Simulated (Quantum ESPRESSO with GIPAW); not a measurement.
## 17O and 87Sr NMR of SrHfO3, calculated

Wanted: NMR shieldings for each site of SrHfO3.

Method: DFT, PBEsol, plane-wave PAW (pslibrary 1.0.0 recipes), scalar-relativistic, GIPAW; a patched development version of the program, in Quantum ESPRESSO with GIPAW 8.0dev (patched build).

### 1. Starting point

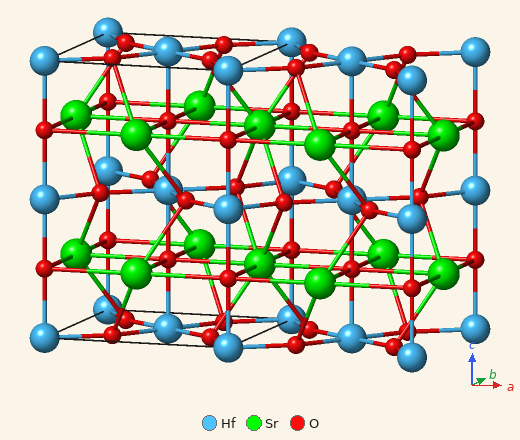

The cell as given, slightly off an axis (hafnium blue, strontium green, oxygen red). 2×1×1 cells are drawn. This picture shows the conventional cell, with its axes. Some periodic images of atoms are drawn too.

As a file:

```cif
data_structure
_symmetry_space_group_name_H-M 'P 1'
_symmetry_Int_Tables_number 1
_cell_length_a 5.7867
_cell_length_b 5.7867
_cell_length_c 5.7867
_cell_angle_alpha 120.670
_cell_angle_beta 120.670
_cell_angle_gamma 88.843
_cell_volume 135.60
loop_
_atom_site_label
_atom_site_type_symbol
_atom_site_fract_x
_atom_site_fract_y
_atom_site_fract_z
_atom_site_occupancy
Hf1 Hf 0.00000 0.00000 0.00000 1
Hf2 Hf 0.50000 0.50000 0.00000 1
Sr3 Sr 0.75000 0.25000 0.50000 1
Sr4 Sr 0.25000 0.75000 0.50000 1
O5 O 0.25000 0.25000 0.00000 1
O6 O 0.75000 0.75000 0.00000 1
O7 O 0.29954 0.79954 0.09909 1
O8 O 0.79954 0.70046 0.50000 1
O9 O 0.20046 0.29954 0.50000 1
O10 O 0.70046 0.20046 0.90091 1
```

The cell is a computed entry of the Materials Project; it need not be the form that is stable at ambient conditions.

This structure had its atoms relaxed beforehand (DFT, PBEsol, plane-wave PAW (pslibrary 1.0.0 recipes), Quantum ESPRESSO with GIPAW), starting from the database entry, since shieldings follow bond lengths closely.

### 2. Self-consistent run

The shielding is a linear response of the occupied states, which this run provides. It is converged far beyond what an energy needs, since the response uses the wavefunctions themselves. No empty states are asked for: the response is solved without them. The mesh has a spacing of 0.32 Å⁻¹ at most. The PAW files were made with ld1.x from the pslibrary 1.0.0 recipes, with GIPAW reconstruction switched on.

run_scf.py reads:

```python
from ase import Atoms
from ase.calculators.espresso import Espresso, EspressoProfile

atoms = Atoms(
    ['Hf', 'Hf', 'Sr', 'Sr', 'O', 'O', 'O', 'O', 'O', 'O'],
    cell=[
        [-2.86398873, 2.86398873, 4.13293602],
        [2.86398873, -2.86398873, 4.13293602],
        [2.86398873, 2.86398873, -4.13293602],
    ],
    scaled_positions=[
        [-0.00000000, -0.00000000, 0.00000000],
        [0.50000000, 0.50000000, 0.00000000],
        [0.75000000, 0.25000000, 0.50000000],
        [0.25000000, 0.75000000, 0.50000000],
        [0.25000000, 0.25000000, 0.00000000],
        [0.75000000, 0.75000000, -0.00000000],
        [0.29954443, 0.79954443, 0.09908887],
        [0.79954443, 0.70045557, 0.50000000],
        [0.20045557, 0.29954443, 0.50000000],
        [0.70045557, 0.20045557, 0.90091113],
    ],
    pbc=True,
)
atoms.calc = Espresso(
    profile=EspressoProfile(command='mpirun -np 4 pw.x -nk 4', pseudo_dir='./'),
    pseudopotentials={
        'Hf': 'Hf.pbesol-spn-kjpaw_psl.1.0.0-gipaw.UPF',
        'Sr': 'Sr.pbesol-spn-kjpaw_psl.1.0.0-gipaw.UPF',
        'O': 'O.pbesol-n-kjpaw_psl.1.0.0-gipaw.UPF',
    },
    input_data={
        'control': {'calculation': 'scf', 'prefix': 'x', 'outdir': './tmp/'},
        'system': {'ecutwfc': 55, 'ecutrho': 330, 'nbnd': 40},
        'electrons': {'conv_thr': 1.0e-10, 'mixing_beta': 0.7, 'electron_maxstep': 100},
    },
    kpts=(5, 5, 5),
    koffset=(0, 0, 0),
)
print('energy', atoms.get_potential_energy(), 'eV')
```

ASE writes espresso.pwi from it and starts pw.x, whose log goes to espresso.pwo.

espresso.pwi reads:

```
&CONTROL
   calculation      = 'scf'
   outdir           = './tmp/'
   prefix           = 'x'
   pseudo_dir       = './'
/
&SYSTEM
   nbnd             = 40
   ecutwfc          = 55
   ecutrho          = 330
   ntyp             = 3
   nat              = 10
   ibrav            = 0
/
&ELECTRONS
   electron_maxstep = 100
   conv_thr         = 1e-10
   mixing_beta      = 0.7
/
&IONS
/
&CELL
/
&FCP
/
&RISM
/
ATOMIC_SPECIES
Hf 178.49 Hf.pbesol-spn-kjpaw_psl.1.0.0-gipaw.UPF
Sr 87.62 Sr.pbesol-spn-kjpaw_psl.1.0.0-gipaw.UPF
O 15.999 O.pbesol-n-kjpaw_psl.1.0.0-gipaw.UPF

K_POINTS automatic
5 5 5  0 0 0

CELL_PARAMETERS angstrom
-2.86398873000000 2.86398873000000 4.13293602000000
2.86398873000000 -2.86398873000000 4.13293602000000
2.86398873000000 2.86398873000000 -4.13293602000000

ATOMIC_POSITIONS angstrom
Hf 0.0000000000 0.0000000000 0.0000000000  
Hf 0.0000000000 0.0000000000 4.1329360200  
Sr -0.0000000000 2.8639887300 2.0664680100  
Sr 2.8639887300 0.0000000000 2.0664680100  
O 0.0000000000 0.0000000000 2.0664680100  
O -0.0000000000 0.0000000000 6.1994040300  
O 1.7157837719 -1.1482049581 4.1329359787  
O 1.1482049867 1.7157837433 4.1329360200  
O 1.7157837433 1.1482049867 0.0000000000  
O 1.1482049581 4.0121936881 0.0000000413
```

On the command line:

```
python run_scf.py
```

Output:

```text
Warning: card &CELL ignored
Warning: card &FCP ignored
Warning: card &RISM ignored

     using ibrav=0 with symmetry is DISCOURAGED, use correct ibrav instead

     bravais-lattice index     =            0
     lattice parameter (alat)  =      10.9353  a.u.
     unit-cell volume          =     915.0775 (a.u.)^3
     number of atoms/cell      =           10
     number of atomic types    =            3
     number of electrons       =        80.00
     number of Kohn-Sham states=           40
     kinetic-energy cutoff     =      55.0000  Ry
     charge density cutoff     =     330.0000  Ry
     scf convergence threshold =      1.0E-10
     mixing beta               =       0.7000
     number of iterations used =            8  plain     mixing
     Exchange-correlation= SLA-PW-PSX-PSC
                           (   1   4  10   8   0   0   0)
[...]
Hf               12.00   178.49000     Hf( 1.00)
     Sr               10.00    87.62000     Sr( 1.00)
     O                 6.00    15.99900     O ( 1.00)

     16 Sym. Ops., with inversion, found ( 8 have fractional translation)
[...]
number of k points=    18
[...]
Dense  grid:    92649 G-vectors     FFT dimensions: (  64,  64,  64)

     Smooth grid:    50365 G-vectors     FFT dimensions: (  54,  54,  54)

     Check: negative core charge=   -0.000001

     Initial potential from superposition of free atoms

     starting charge      79.9823, renormalised to      80.0000
     Starting wfcs are   60 randomized atomic wfcs

     Self-consistent Calculation

     iteration #  1     ecut=    55.00 Ry     beta= 0.70
     Davidson diagonalization with overlap
     ethr =  1.00E-02,  avg # of iterations =  1.0

     total energy              =   -2133.51156075 Ry
     estimated scf accuracy    <       3.43145220 Ry

     iteration #  2     ecut=    55.00 Ry     beta= 0.70
     Davidson diagonalization with overlap
     ethr =  4.29E-03,  avg # of iterations =  6.3

     total energy              =   -2134.95629561 Ry
     estimated scf accuracy    <       5.37400455 Ry

     iteration #  3     ecut=    55.00 Ry     beta= 0.70
     Davidson diagonalization with overlap
     ethr =  4.29E-03,  avg # of iterations =  2.0

     total energy              =   -2134.62720868 Ry
     estimated scf accuracy    <       1.16375367 Ry

[...]
total energy              =   -2135.69103064 Ry
[...]
iteration # 57     ecut=    55.00 Ry     beta= 0.70
     Davidson diagonalization with overlap
     ethr =  1.63E-13,  avg # of iterations =  6.7

     total energy              =   -2135.69103064 Ry
     estimated scf accuracy    <          2.4E-10 Ry

     iteration # 58     ecut=    55.00 Ry     beta= 0.70
     Davidson diagonalization with overlap
     ethr =  1.63E-13,  avg # of iterations =  6.6

     End of self-consistent calculation
     [one-electron energies left out]

!    total energy              =   -2135.69103064 Ry
     total all-electron energy =    -73908.247035 Ry
     estimated scf accuracy    <          1.8E-12 Ry

     The total energy is the sum of the following terms:
     one-electron contribution =    -102.39135851 Ry
     hartree contribution      =     101.39836009 Ry
     xc contribution           =    -163.73485124 Ry
     ewald contribution        =    -409.32866456 Ry
     one-center paw contrib.   =   -1561.63451643 Ry

     convergence has been achieved in  58 iterations
[...]
JOB DONE.
```

Wall time 3.7 min (4 MPI ranks of Arm Neoverse V2, shared host); peak memory 0.89 GiB.

It converged in 58 cycles to an estimated accuracy of 2e-12 Ry, on 18 irreducible k-points.

### 3. Magnetic response

The job finds the current that a weak uniform field induces (applied as a long wave, q_gipaw) and the field that this current makes at each nucleus. On atoms with p or d valence electrons much of the paramagnetic part arises close to the nucleus, where the PAW partial waves rebuild the true states. pawproj makes the reconstruction use the PAW data sets' own projectors.

nmr.in reads:

```
&inputgipaw
  job = 'nmr'
  prefix = 'x'
  tmp_dir = './tmp/'
  restart_mode = 'from_scratch'
  verbosity = 'low'
  q_gipaw = 0.01
  spline_ps = .true.
  conv_threshold = 1.0d-11
  use_nmr_macroscopic_shape = .false.
  pawproj(1) = .true.
  pawproj(2) = .true.
  pawproj(3) = .true.
/
```

On the command line:

```
mpirun -np 4 gipaw.x -in nmr.in > nmr.out
```

Output:

```text
[banner, memory and clock lines left out]
[a note of our patched build left out]

     Parallelizing q-star over 1 images

     IMPORTANT: XC functional enforced from input :
     Exchange-correlation= PBESOL
                           (   1   4  10   8   0   0   0)
     Any further DFT definition will be discarded
     Please, verify this is what you really want

     Check: negative core charge=   -0.000001
[...]
projs nearly linearly dependent: l=0  n1,n2= 1, 2  s=  0.99147125
[...]
projs nearly linearly dependent: l=0  n1,n2= 1, 2  s=  0.99265140
[...]
alpha_pv=    119.0018 eV

     spline_ps is .false., expect some extrapolation errors

     q-space interpolation up to    66.00 Rydberg

     GIPAW job: nmr
     NMR macroscopic correction: no
[...]
Computing the magnetic susceptibility     isolve=0    ethr=  0.1000E-10
     Starting from scratch
     k-point #    1 of    18      pool #  1    cpu time:       1.4
[...]
End of magnetic susceptibility calculation

     f-sum rule (1st term):
           -84.3322         -0.0000          0.0000
             0.0000        -84.3322         -0.0000
             0.0000         -0.0000        -84.3289

     f-sum rule (2nd term):
            -1.3995         -0.0000          0.0000
             0.0000         -1.3995          0.0000
             0.0000          0.0000         -1.4027

     f-sum rule (should be   -85.7297):
           -85.7318         -0.0000          0.0000
             0.0000        -85.7318         -0.0000
             0.0000         -0.0000        -85.7316

[... susceptibilities left out ...]
     Contributions to the NMR chemical shifts: -------------------------------

     Macroscopic shape contribution in ppm:                    0.00
             0.0000          0.0000          0.0000
             0.0000          0.0000          0.0000
             0.0000          0.0000          0.0000

     Core contribution in ppm:

     Atom  1  Hf  pos: (  0.000000  0.000000  0.000000)  core sigma:        8991.76
     Atom  2  Hf  pos: (  0.000000  0.000000  0.714212)  core sigma:        8991.76
     Atom  3  Sr  pos: ( -0.000000  0.494925  0.357106)  core sigma:        3439.71
     Atom  4  Sr  pos: (  0.494925  0.000000  0.357106)  core sigma:        3439.71
     Atom  5  O   pos: (  0.000000  0.000000  0.357106)  core sigma:         270.50
     Atom  6  O   pos: ( -0.000000  0.000000  1.071317)  core sigma:         270.50
     Atom  7  O   pos: (  0.296504 -0.198421  0.714212)  core sigma:         270.50
     Atom  8  O   pos: (  0.198421  0.296504  0.714212)  core sigma:         270.50
     Atom  9  O   pos: (  0.296504  0.198421  0.000000)  core sigma:         270.50
     Atom 10  O   pos: (  0.198421  0.693346  0.000000)  core sigma:         270.50

     Bare contribution in ppm:

     Atom  1  Hf  pos: (  0.000000  0.000000  0.000000)  bare sigma:          19.55
[...]
Atom  2  Hf  pos: (  0.000000  0.000000  0.714212)  bare sigma:          19.55
[...]
Atom  3  Sr  pos: ( -0.000000  0.494925  0.357106)  bare sigma:         102.94
[...]
Atom  4  Sr  pos: (  0.494925  0.000000  0.357106)  bare sigma:         102.94
[...]
Atom  5  O   pos: (  0.000000  0.000000  0.357106)  bare sigma:         -27.04
[...]
Atom  6  O   pos: ( -0.000000  0.000000  1.071317)  bare sigma:         -27.04
[...]
Atom  7  O   pos: (  0.296504 -0.198421  0.714212)  bare sigma:         -30.53
[...]
Atom  8  O   pos: (  0.198421  0.296504  0.714212)  bare sigma:         -30.53
[...]
Atom  9  O   pos: (  0.296504  0.198421  0.000000)  bare sigma:         -30.53
[...]
Atom 10  O   pos: (  0.198421  0.693346  0.000000)  bare sigma:         -30.53
[...]
Diamagnetic contribution in ppm:

     Atom  1  Hf  pos: (  0.000000  0.000000  0.000000)  dia sigma:         -47.08
[...]
Atom  2  Hf  pos: (  0.000000  0.000000  0.714212)  dia sigma:         -47.08
[...]
Atom  3  Sr  pos: ( -0.000000  0.494925  0.357106)  dia sigma:         -26.16
[...]
Atom  4  Sr  pos: (  0.494925  0.000000  0.357106)  dia sigma:         -26.16
[...]
Atom  5  O   pos: (  0.000000  0.000000  0.357106)  dia sigma:          17.51
[...]
Atom  6  O   pos: ( -0.000000  0.000000  1.071317)  dia sigma:          17.51
[...]
Atom  7  O   pos: (  0.296504 -0.198421  0.714212)  dia sigma:          17.55
[...]
Atom  8  O   pos: (  0.198421  0.296504  0.714212)  dia sigma:          17.55
[...]
Atom  9  O   pos: (  0.296504  0.198421  0.000000)  dia sigma:          17.55
[...]
Atom 10  O   pos: (  0.198421  0.693346  0.000000)  dia sigma:          17.55
[...]
Paramagnetic contribution in ppm:

     Atom  1  Hf  pos: (  0.000000  0.000000  0.000000)  para sigma:       -7174.16
[...]
Atom  2  Hf  pos: (  0.000000  0.000000  0.714212)  para sigma:       -7174.16
[...]
Atom  3  Sr  pos: ( -0.000000  0.494925  0.357106)  para sigma:       -1434.65
[...]
Atom  4  Sr  pos: (  0.494925  0.000000  0.357106)  para sigma:       -1434.65
[...]
Atom  5  O   pos: (  0.000000  0.000000  0.357106)  para sigma:        -126.56
[...]
Atom  6  O   pos: ( -0.000000  0.000000  1.071317)  para sigma:        -126.56
[...]
Atom  7  O   pos: (  0.296504 -0.198421  0.714212)  para sigma:        -135.86
[...]
Atom  8  O   pos: (  0.198421  0.296504  0.714212)  para sigma:        -135.86
[...]
Atom  9  O   pos: (  0.296504  0.198421  0.000000)  para sigma:        -135.86
[...]
Atom 10  O   pos: (  0.198421  0.693346  0.000000)  para sigma:        -135.86
[...]
Paramagnetic US occ-occ contribution in ppm:

     Atom  1  Hf  pos: (  0.000000  0.000000  0.000000)  para_oo sigma:         -33.68
[...]
Atom  2  Hf  pos: (  0.000000  0.000000  0.714212)  para_oo sigma:         -33.68
[...]
Atom  3  Sr  pos: ( -0.000000  0.494925  0.357106)  para_oo sigma:          -2.48
[...]
Atom  4  Sr  pos: (  0.494925  0.000000  0.357106)  para_oo sigma:          -2.48
[...]
Atom  5  O   pos: (  0.000000  0.000000  0.357106)  para_oo sigma:           0.05
[...]
Atom  6  O   pos: ( -0.000000  0.000000  1.071317)  para_oo sigma:           0.05
[...]
Atom  7  O   pos: (  0.296504 -0.198421  0.714212)  para_oo sigma:           0.07
[...]
Atom  8  O   pos: (  0.198421  0.296504  0.714212)  para_oo sigma:           0.07
[...]
Atom  9  O   pos: (  0.296504  0.198421  0.000000)  para_oo sigma:           0.07
[...]
Atom 10  O   pos: (  0.198421  0.693346  0.000000)  para_oo sigma:           0.07
[...]
Paramagnetic US L_R Q_R contribution in ppm:

     Atom  1  Hf  pos: (  0.000000  0.000000  0.000000)  para_lq sigma:        2813.10
[...]
Atom  2  Hf  pos: (  0.000000  0.000000  0.714212)  para_lq sigma:        2813.10
[...]
Atom  3  Sr  pos: ( -0.000000  0.494925  0.357106)  para_lq sigma:         803.03
[...]
Atom  4  Sr  pos: (  0.494925  0.000000  0.357106)  para_lq sigma:         803.03
[...]
Atom  5  O   pos: (  0.000000  0.000000  0.357106)  para_lq sigma:        -209.74
[...]
Atom  6  O   pos: ( -0.000000  0.000000  1.071317)  para_lq sigma:        -209.74
[...]
Atom  7  O   pos: (  0.296504 -0.198421  0.714212)  para_lq sigma:        -209.00
[...]
Atom  8  O   pos: (  0.198421  0.296504  0.714212)  para_lq sigma:        -209.00
[...]
Atom  9  O   pos: (  0.296504  0.198421  0.000000)  para_lq sigma:        -209.00
[...]
Atom 10  O   pos: (  0.198421  0.693346  0.000000)  para_lq sigma:        -209.00
[...]
Total NMR chemical shifts in ppm: ---------------------------------------
     (adopting the Simpson convention for anisotropy and asymmetry)-----------

     Atom  1  Hf  pos: (  0.000000  0.000000  0.000000)  Total sigma:        4569.49
          4578.5436        -12.5586         -0.0000
            12.5586       4578.5436         -0.0000
             0.0000          0.0000       4551.3937

     Hf      1    anisotropy:    -27.15    eta:    0.0000
[...]
Atom  2  Hf  pos: (  0.000000  0.000000  0.714212)  Total sigma:        4569.49
[... its tensor is left out ...]
     Atom  3  Sr  pos: ( -0.000000  0.494925  0.357106)  Total sigma:        2882.41
          2872.8508          0.0000          0.0000
             0.0000       2872.8508          0.0000
             0.0000          0.0000       2901.5207

     Sr      3    anisotropy:     28.67    eta:    0.0000
[...]
Atom  4  Sr  pos: (  0.494925  0.000000  0.357106)  Total sigma:        2882.41
[... its tensor is left out ...]
     Atom  5  O   pos: (  0.000000  0.000000  0.357106)  Total sigma:         -75.27
          -151.4120         -0.0000         -0.0000
            -0.0000       -151.4120         -0.0000
            -0.0000         -0.0000         77.0015

     O       5    anisotropy:    228.41    eta:    0.0000
[...]
Atom  6  O   pos: ( -0.000000  0.000000  1.071317)  Total sigma:         -75.27
[... its tensor is left out ...]
     Atom  7  O   pos: (  0.296504 -0.198421  0.714212)  Total sigma:         -87.27
           -52.9690       -125.7492          0.0000
          -125.7492        -52.9690          0.0000
            -0.0000         -0.0000       -155.8629

     O       7    anisotropy:    240.07    eta:    0.1428
[...]
Atom  8  O   pos: (  0.198421  0.296504  0.714212)  Total sigma:         -87.27
[... its tensor is left out ...]
     Atom  9  O   pos: (  0.296504  0.198421  0.000000)  Total sigma:         -87.27
[... its tensor is left out ...]
     Atom 10  O   pos: (  0.198421  0.693346  0.000000)  Total sigma:         -87.27
[... its tensor is left out ...]
```

Run time: 20 min. Hardware: 4 MPI ranks; peak memory 0.5 GiB.

The f-sum rule is met to 0.0021 of 85.7 (0.002 %). Converged shieldings require that this miss be small, but a small miss does not prove them.

From the symmetric part of each tensor, with principal values σ11 ≤ σ22 ≤ σ33: σ_iso is their mean, the span is σ33 − σ11 and the skew 3(σ_iso − σ22)/span. (gipaw.x prints an anisotropy in another convention.)

| site | atom no. | atoms in cell | σ_iso (ppm) | span (ppm) | skew |
| --- | --- | --- | --- | --- | --- |
| Hf | 1 | 2 | 4569 | 27 | -1.00 |
| Sr | 3 | 2 | 2882 | 29 | 1.00 |
| O(1) | 5 | 2 | -75.3 | 228.4 | 1.00 |
| O(2) | 7 | 4 | -87.3 | 251.5 | 0.82 |

The macroscopic shape term is switched off. For a spherical sample the valence susceptibility of this run would add about 7 ppm to every site, a rough estimate, since the susceptibility converges slowly and lacks part of the PAW terms. Differences within the crystal don't depend on it, but shieldings of different compounds can't be compared to better than a few ppm without it.

An axis of order three or more runs through Hf, Sr and O(1), so two principal values coincide and the skew is ±1. In this run the largest span is that of O(2) (site symmetry m2m), with principal values -178.7, -155.9 and 72.8 ppm.

17O, 87Sr and 177Hf also have a quadrupolar coupling here. It is not given: on PAW files the efg job of this gipaw.x leaves out the augmentation charge of neighbouring atoms and can miss by tens of per cent.

### 4. Sites, surroundings and shifts

Covalently bonded atoms count as neighbours within 1.18 times the sum of their radii. Otherwise a cation's neighbours lie within 1.2 times its shortest bond (1.3 for large cations, each anion's radius taken off where they differ), and an anion's are the cations that count it.

| site | atom no. | atoms in cell | surroundings | bonds (Å) | σ_iso (ppm) |
| --- | --- | --- | --- | --- | --- |
| Hf | 1 | 2 | HfO6 | 2.065 | 4569 |
| Sr | 3 | 2 | SrO12 | 2.63 to 3.19 | 2882 |
| O(1) | 5 | 2 | bound to Hf2Sr4 | 2.07 to 2.86 | -75.3 |
| O(2) | 7 | 4 | bound to Hf2Sr4 | 2.06 to 3.19 | -87.3 |

The 2 O sites spread over 12.0 ppm in shielding, from O(2) (least shielded) to O(1).

### 5. What the settings change

Each row names what was changed: the structure as given shows what the relaxation did.

Changes of σ_iso (ppm) against the run above (PBEsol, cutoffs 55 and 330 Ry, mesh 5×5×5, 1.6 h). Times are CPU times of pw.x and gipaw.x together, on 4 MPI ranks of Arm Neoverse V2, shared host; on a shared host they are rough.

| run | CPU time | f-sum miss | Hf | Sr | O(1) | O(2) |
| --- | --- | --- | --- | --- | --- | --- |
| structure as given | 1.5 h | 0.0021 | +3.9 | -4.9 | -0.4 | -0.8 |

### 6. Outcome

```
17O shielding without shape term   : -87.3, -75.3 ppm
87Sr shielding without shape term  : 2882 ppm
177Hf shielding without shape term : 4569 ppm
```

**Reading.** 17O has 2 sites, in the ratio 2:1: O(2) (bound to Hf2Sr4) at a shielding of -87.3 and O(1) (bound to Hf2Sr4) at a shielding of -75.3 ppm, shape term left out. A shift needs a reference, δ = σ_ref − σ, fixed on measured compounds; for 17O of this kind at this level too few were at hand, or they scattered too widely about a line, so none is given. A finer mesh and a higher cutoff were not carried through on these files. Spin-orbit coupling is missing, which matters for Hf and for the light atoms bound to such centres. The scalar-relativistic files are used with non-relativistic response operators, which weighs most on the heavy atoms' own shieldings. This build of gipaw.x prints that it is not audited and that its numbers are no references by themselves. It also reports spline_ps as false although the input sets it; why was not traced.

[Banner, clock, file and message-heading lines were taken out of the pw.x and gipaw.x logs.]

[Logs are printed without paths, hosts, clocks, repeated set-up lines and the standing remarks that a program may print on its own settings, such as how far it seeks lower states.]

[Hosts, paths, dates, database ids (printed as entryN), source tags and the programs' standing remarks are cut or masked in the printed files.]

[Where no reference line passes its bar on scatter, no shift is given, so a measured shift of this compound may stand uncompared.]
